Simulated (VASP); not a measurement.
# Electronic density of states of SnSe₂

SnSe₂ in the trigonal space group P3̄m1; a = 3.829 Å and c = 6.221 Å. Calculated in VASP with the r²SCAN+rVV10 functional (10 × 10 × 6 k-points). The cell was relaxed with r²SCAN+rVV10. Zero is the top of the valence band.

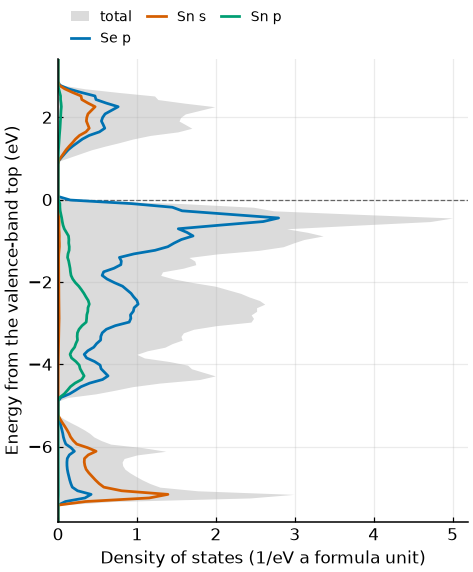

A gap of 0.93 eV parts the filled from the empty states on this mesh. The filled states reach without a break from zero down to about −4.8 eV and hold 10 electrons a formula unit; taken together they are mainly Se p (about 45 %). The next group, from −7.3 to −5.3 eV, holds 2 electrons: mainly Sn s (about 40 %). The run's other 14 electrons a formula unit lie deeper. In the first eV above the gap the states are a mix of Se p (35 %) and Sn s (25 %). Gaps from r²SCAN tend to be too small. Shares are parts of the total, and like the curves by orbital they count only what lies inside spheres round the atoms. The run leaves out spin–orbit coupling, which for Sn splits and shifts bands noticeably.

Measured cost: 1.7 min on 2 MPI ranks of Intel Xeon 6975P-C (Granite Rapids), shared host (VASP, SCF and DOS, r2SCAN+rVV10, SnSe2, 3 atoms, k-mesh 10×10×6, cutoff 400 eV).
